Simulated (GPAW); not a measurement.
## Angle-resolved view of the (001) face of hcp Ti (6-atom slab)

How far below the vacuum do the levels of the (001) face of hcp Ti (6-atom slab) lie, and where along the normal do they sit?

Method: DFT, PBEsol, PAW datasets of GPAW, plane waves, scalar-relativistic, in GPAW 26.7.0.

## (1) The starting structure

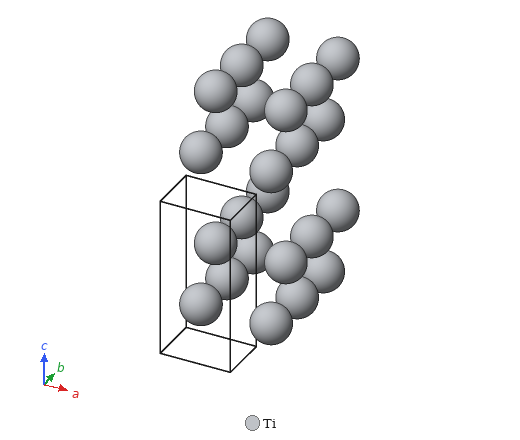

The cell as given, slightly off an axis (titanium light grey). 2×3×2 cells are drawn.

Coordinates:

```cif
data_structure
_symmetry_space_group_name_H-M 'P6_3/mmc'
_symmetry_Int_Tables_number 194
_cell_length_a 2.9500
_cell_length_b 2.9500
_cell_length_c 4.6800
_cell_angle_alpha 90.000
_cell_angle_beta 90.000
_cell_angle_gamma 120.000
_cell_volume 35.27
loop_
_atom_site_label
_atom_site_type_symbol
_atom_site_symmetry_multiplicity
_atom_site_Wyckoff_symbol
_atom_site_fract_x
_atom_site_fract_y
_atom_site_fract_z
_atom_site_occupancy
Ti1 Ti 2 c 0.66667 0.33333 0.75000 1
```

## (2) The crystal that the slab is cut from

The crystal itself, as given and without relaxation, is the reference for what the surface changes.

run.py reads:

```python
import json
import numpy as np
from ase import Atoms
from ase.parallel import paropen
from gpaw import GPAW, PW, FermiDirac, Mixer, MixerDif, setup_paths

setup_paths.insert(0, '.')
atoms = Atoms(['Ti', 'Ti'],
              cell=[[2.95, 0.0, 0.0], [-1.475, 2.554775, 0.0], [0.0, 0.0, 4.68]],
              scaled_positions=[[0.666667, 0.333333, 0.75], [0.333333, 0.666667, 0.25]],
              pbc=(True, True, True))
params = dict(mode=PW(420),
              xc='PBEsol',
              kpts={'size': (12, 12, 6), 'gamma': True},
              occupations=FermiDirac(0.05),
              nbands=-4,
              maxiter=200,
              txt='gs.txt')
atoms.calc = calc = GPAW(**params)
atoms.get_potential_energy()
ef = calc.get_fermi_level()
nk, ns = len(calc.get_ibz_k_points()), calc.get_number_of_spins()
out = dict(free=atoms.get_potential_energy(force_consistent=True), ef=ef, nel=calc.get_number_of_electrons(), cell=atoms.cell[:], frac=atoms.get_scaled_positions(wrap=False),
           eig=[[calc.get_eigenvalues(k, s) for k in range(nk)] for s in range(ns)], forces=atoms.get_forces(apply_constraint=False))
with paropen('out.json', 'w') as f:
    json.dump(out, f, default=lambda a: a.tolist())
```

The run is started by

```bash
> gpaw-setup -f PBEsol Ti > setup.log
> OMP_NUM_THREADS=1 mpirun -n 4 gpaw python run.py > run.log
```

Numbers of over 12 decimals in the logs are rounded to 6 here.

What it wrote:

```text
__  _  _
 | _ |_)|_||  |
 |__||  | ||/\| - 26.7.0

units:  Angstrom and eV
cores:  4
OpenMP: True

Versions:

Paths:

Git-hashes:

OMP_NUM_THREADS: 1

Environment variables:
  GPAW_CPUPY:          False
  GPAW_DEBUG:          False
  GPAW_MPI_BACKEND:    cgpaw
  GPAW_MPI_OPTIONS:    None
  GPAW_NO_C_EXTENSION: False
  GPAW_NO_GPU_MPI:     False
  GPAW_TRACE:          False
  GPAW_USE_GPUS:       False

Input parameters:
  mode=PW(ecut=420.0),
  kpts=MonkhorstPack(size=(12, 12, 6), gamma=True),
  maxiter=200,
  nbands=-4,
  occupations=Occupations(name='fermi-dirac', width=0.05, fixmagmom=False),
  xc=XC(name='PBEsol')

Diagonalizing LCAO Hamiltonian
Converting LCAO to pw mode

          Ti

        Ti

Atoms  # Å, Bohr magnetons
|   | symbol |         x |        y |        z |    initial magnetic moments |
|---|--------|-----------|----------|----------|-----------------------------|
| 0 |     Ti |  1.475001 | 0.851591 | 3.510000 | ( 0.0000,  0.0000,  0.0000) |
| 1 |     Ti | -0.000001 | 1.703184 | 1.170000 | ( 0.0000,  0.0000,  0.0000) |

Unit cell  # Å
| periodic |         x |        y |        z |  lengths |     angles |
|----------|-----------|----------|----------|----------|------------|
|      yes |  2.950000 | 0.000000 | 0.000000 | 2.950000 |  90.000000 |
|      yes | -1.475000 | 2.554775 | 0.000000 | 2.950000 |  90.000000 |
|      yes |  0.000000 | 0.000000 | 4.680000 | 4.680000 | 119.999999 |

Number of symmetries: 2
Symmetry operations  # r_c * U_cc + t_c -> r_c
|   | kind |            matrix            |
|---|------|------------------------------|
| 0 |  E   |  1, 0, 0,  0, 1, 0,  0, 0, 1 |
| 1 |  i   | -1, 0, 0,  0,-1, 0,  0, 0,-1 |

BZ-sampling:
  Number of BZ points: 864
  Number of IBZ points: 436

  Monkhorst-Pack size: [12, 12, 6]
  Monkhorst-Pack shift: [0.041667, 0.041667, 0.083333]

K-points  # in reciprocal-cell coordinates
|     |                                coordinates |     weight |
|-----|--------------------------------------------|------------|
|   0 | ( -0.00000000,  -0.00000000,   0.00000000) | 0.00115741 |
|   1 | ( -0.00000000,  -0.00000000,   0.16666667) | 0.00231481 |
|   2 | ( -0.00000000,  -0.00000000,   0.33333333) | 0.00231481 |
|   3 | ( -0.00000000,  -0.00000000,   0.50000000) | 0.00115741 |
|   4 | ( -0.00000000,   0.08333333,  -0.33333333) | 0.00231481 |
|   5 | ( -0.00000000,   0.08333333,  -0.16666667) | 0.00231481 |
|   6 | ( -0.00000000,   0.08333333,   0.00000000) | 0.00231481 |
|   7 | ( -0.00000000,   0.08333333,   0.16666667) | 0.00231481 |
|   8 | ( -0.00000000,   0.08333333,   0.33333333) | 0.00231481 |
|   9 | ( -0.00000000,   0.08333333,   0.50000000) | 0.00231481 |
| ... |                                            |            |
| 435 | (  0.50000000,   0.50000000,   0.50000000) | 0.00115741 |

Plane wave coefficients: 708
Cutoff: 420.0 eV

Spin-components: 1 (collinear spins)
Bands:           16
Projectors:      12
Spin-degeneracy: 2
Datatype:        complex128

  Storage: CPU
  Wave functions: 76_680_192 bytes (19_170_048 per core)
  Projectors: 81_472_704 bytes (20_368_176 per core)

Parallelization:
  kpt:    4
  domain: 1
  band:   1

Density:
  Valence electrons: 24.0
  Components: 1
  Grid points: [14 14 24]
  Charge: 0.0  # |e|

Potential:
  Grid points: [14 14 24]

species:
  Ti:
    name:    Titanium
    Z:       22.0
    valence: 12
    core:    10
    charge:  0.0  # [|e|]
    compensation charges:
      type: gauss
      rc: 0.38  # [Å]
      lmax: 2
    cutoffs:
      filter: 2.23  # [Å]
      core: 1.02  # [Å]
    projectors
    | kind |    occ | energy [eV] | rcut [Å] |
    |------|--------|-------------|----------|
    |   3s |  2.000 |     -62.441 |    1.270 |
    |   4s |  2.000 |      -4.477 |    1.270 |
    |   3p |  6.000 |     -38.776 |    1.058 |
    |   4p |  0.000 |      -1.449 |    1.058 |
    |   3d |  2.000 |      -4.275 |    1.058 |
    |    d |        |      22.937 |    1.058 |

    Using partial waves for Ti as LCAO basis

Reference energy: -46395.495296  # eV

eigensolver:
  PPCG
  Converge bands: occupied
  niter=2

density mixing:
  MSR1-Mixer
  Pratt-step length: 0.05
  Maximum mixing coefficient: 0.75
  Old densities: 10
  SVD Regularization: 0.005
  Good broyden scale: 1.0
  Trust region scale: 1.0
  Backstep threshold: 4.0
  History deletion threshold: 6.0
  Fourier metric: weight=20.0, sigma=0.015

occupation numbers:
  Fermi-Dirac:
    width: 0.0500  # eV

poisson solver:
  ecut: 3360.0  # eV

xc functional:
  name: PBEsol with 2 nearest neighbor stencil

Initialization done in: 1.573 s

convergence criteria:
- Maximum [total energy] change in last 3 cyles: 0.0005 eV / valence electron
- Maximum integral of absolute [dens]ity change: 0.0001 electrons / valence electron
- Maximum integral of absolute [eigenst]ate change: 4e-08 eV^2 / valence electron
maximum number of iterations: 200

SCF iterations
|iter     |     time |      energy | eigst |  dens |
|---------|----------|-------------|-------|-------|
|iter:   1|       0s |  -14.765629 | -0.16 |       |
|iter:   2|       0s |  -14.643896 | -2.10 | -1.21 |
|iter:   3|       1s |  -14.229175 | -0.58 | -1.25 |
|iter:   4|       2s |  -14.229696 | -2.51 | -1.97 |
|iter:   5|       2s |  -14.231559c| -3.28 | -2.27 |
|iter:   6|       3s |  -14.231588c| -4.38 | -3.39 |
|iter:   7|       4s |  -14.231605c| -4.96 | -3.75 |
|iter:   8|       4s |  -14.231608c| -5.43 | -4.50c|
|iter:   9|       5s |  -14.231609c| -5.73 | -4.93c|
|iter:  10|       6s |  -14.231610c| -6.07 | -5.61c|
|iter:  11|       6s |  -14.231611c| -6.31 | -5.85c|
|iter:  12|       7s |  -14.231611c| -6.64 | -6.21c|
|iter:  13|       7s |  -14.231611c| -6.87 | -6.40c|
|iter:  14|       7s |  -14.231611c| -7.24 | -6.30c|
|iter:  15|       8s |  -14.231611c| -7.49c| -6.93c|

Converged in 15 steps
SCF loop duration: 8.586 s (0.572 s/step)
Energy contributions relative to reference atoms: (reference = -46395.495296)

Energy contributions:
  Kinetic:           8.001548
  Coulomb:          -8.411281
  Zero:              0.082350
  External:          0.000000
  Xc:              -13.895007
  Entropy:          -0.018443
  Spinorbit:         0.000000
  ----------------------------
  Free energy:     -14.240833
  Extrapolated:    -14.231611

dipole moment: (0.000000, 0.000000, 0.000000)  # |e|*Ang

Fermi level: 8.264
Eigenvalues  # (at kpt = [-0.000, -0.000, 0.000])
| band index |      eig [eV] | occ [0-2] |
|------------|---------------|-----------|
|          0 |       -48.375 |     2.000 |
|        ... |               |           |
|          2 |       -25.073 |     2.000 |
|          3 |       -24.450 |     2.000 |
|          4 |       -24.450 |     2.000 |
|          5 |       -24.389 |     2.000 |
|          6 |       -24.353 |     2.000 |
|          7 |       -24.353 |     2.000 |
|          8 |         2.091 |     2.000 |
|          9 |         5.598 |     2.000 |
|         10 |         8.958 |     0.000 |
|         11 |         9.023 |     0.000 |
|         12 |         9.023 |     0.000 |
|         13 |         9.129 |     0.000 |
|         14 |         9.512 |     0.000 |
|         15 |         9.512 |     0.000 |

No gap
No difference between direct/indirect transitions

Forces  # eV/Ang
|        x |        y |        z |
|----------|----------|----------|
| -0.00003 |  0.00002 |  0.00000 |  # Ti   0
|  0.00003 | -0.00002 | -0.00000 |  # Ti   1

Force computation time: 0.050  # s

timing:  # [seconds]
  Total:  10.236  # ━━━━━━━━━━━━━━━━━━━━━━━━━━━━━━━━━━━━━━━━━━━━━━━━━━━━━━━━━
  Init:    1.362  # ━━━━━━━╸
  SCF:     8.586  # ━━━━━━━━━━━━━━━━━━━━━━━━━━━━━━━━━━━━━━━━━━━━━━━━
  Forces:  0.050  # ╸

Max RSS: 199.535  # MiB
```

Wall time 11 s (4 MPI ranks of AMD EPYC 9R45, shared host); 45 s of CPU time.

This step gave:

```yaml
free_energy: -14.24 eV
fermi_energy: 8.264 eV
```

[end of part 1 of 3]

[Logs are printed without paths, hosts, clocks, repeated set-up lines and the standing remarks that a program may print on its own settings, such as how far it seeks lower states.]

[Hosts, paths, dates, database ids (printed as entryN), source tags and the programs' standing remarks are cut or masked in the printed files.]

[Maps of the electrostatic potential energy from the unnamed code leave out the sawtooth potential of an applied field or a dipole correction, so their vacuum need not be flat; work functions include it.]
